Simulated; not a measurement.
# GaH₂+ (triplet): inputs that go wrong at scale of all distances = 2.377

2 inputs are run for GaH₂+ (triplet) as typed; the log has to tell whether the result can be used and what must change.

Computed with an electronic-structure code, Gaussian basis. Level: the settings change from run to run.

8 further runs of the same task are left out: 6 that didn't finish, 2 set aside as unsound or not needed.

**1. The system**

The geometry derives from a PBE0/def2-TZVP stationary point (not a proven minimum). All distances are scaled together. No spin-orbit coupling is included. The filled d shell of Ga may be among the frozen orbitals whatever the setting's name suggests; the logs give the count.

3 atoms, charge 1, spin multiplicity 3.

Atoms are counted from 1 here; the program's logs count them from 0.

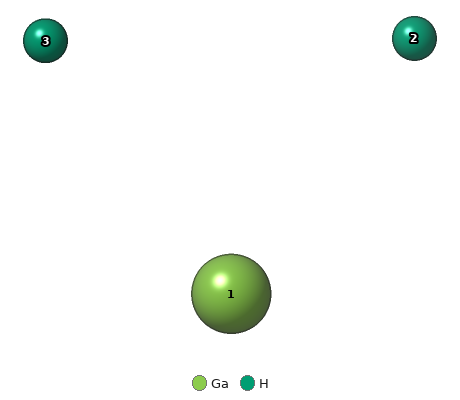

The geometry (gallium green, hydrogen teal); atoms are numbered from 1 in the order of the file.

Coordinates:

```
Ga    0.00000    0.00000   -0.09560
H     0.00000    2.46793    3.30643
H     0.00000   -2.46793    3.30643
```

**2. Input 1**

Contents of in.yaml:

```yaml
crystal:
  periodic: [false, false, false]
  atoms:
    - {symbol: Ga, position_ang: [0.000000, 0.000000, -0.095598]}
    - {symbol: H, position_ang: [0.000000, 2.467925, 3.306426]}
    - {symbol: H, position_ang: [0.000000, -2.467925, 3.306426]}
basis:
  gaussian: {orbitals: STO-3G}
total_charge: 1
magnetization: {spin_polarized: false, initial_magnetization: 2}
hamiltonian: {xc: pbe}
correlation: {active_space: {window: {electrons: 4, orbitals: 4}}}
```

Launch:

```console
> dft run in.yaml --threads 1 --pin off --events-out ev --progress --plain --max-ram 2393MiB
```

Standard output:

```text
Error: invalid value for `correlation.active_space`: it starts from restricted Hartree–Fock orbitals; set hamiltonian.xc: hf without magnetization.spin_polarized
```

Wall time 0.03 s (1 thread of Arm Neoverse V2, shared host).

What is wrong: The run was refused. An active space is asked on a functional's orbitals. Cure: start from Hartree-Fock.

**3. Input 2**

Contents of in.yaml:

```yaml
crystal:
  periodic: [false, false, false]
  atoms:
    - {symbol: Ga, position_ang: [0.000000, 0.000000, -0.095598]}
    - {symbol: H, position_ang: [0.000000, 2.467925, 3.306426]}
    - {symbol: H, position_ang: [0.000000, -2.467925, 3.306426]}
basis:
  gaussian: {orbitals: def2-TZVPP, fitting: {mean_field: def2-universal-jkfit}}
total_charge: 1
magnetization: {spin_polarized: false, initial_magnetization: 2}
correlation: {method: ccsdtq, electrons: all, diis_vectors: 4}
```

Launched as before.

Standard output:

```text
Functional definition: HF
  name "HF"
  cite "Fock, Z. Phys. 61, 126 (1930) doi:10.1007/BF01340294"
  parent pbe
  exchange = exact_x
  correlation = 0
302 factors; integrals over basis functions are off by at most 1.6e0 eV
mean field evaluation 1: about -52354.6807 eV, gradient 7.2e0 eV
mean field evaluation 2: about -52355.1932 eV, gradient 3.4e0 eV
mean field evaluation 4: about -52355.2386 eV, gradient 4.8e-1 eV
mean field evaluation 8: about -52354.6807 eV, gradient 7.2e0 eV
mean field -52355.24488898 eV, -1924.0197620106 hartree, gradient 3.8e-7 eV, S^2 2.000000; 0 other end points of the search recorded, 0 dependent functions left out
mean field evaluation 16: about -52355.2336 eV, gradient 1.2e0 eV
reference -52355.24488898 eV, -1924.0197620106 hartree; 17, 15 occupied and 59, 61 virtual orbitals, 302 factors
Error: with its amplitudes the run needs 1027.93 GiB of memory by its plan, which may be too low or too high, and 2.33 GiB are given
refused for memory
```

Run time: 1.1 s. Hardware: 1 thread of Arm Neoverse V2, shared host.

**Diagnosis.** The run was refused for memory. The method is too large for the memory allowed. Fix: freeze cores, shrink the basis or take a lower level.

**4. Summary**

| input | level | ended | cause | time |
| --- | --- | --- | --- | --- |
| 1 | CASSCF(4,4)/STO-3G | refused | an active space is asked on a functional's orbitals | 0.03 s |
| 2 | CCSDTQ on ROHF/def2-TZVPP | out of memory | the method is too large for the memory allowed | 1.1 s |

1 refused, 1 out of memory.
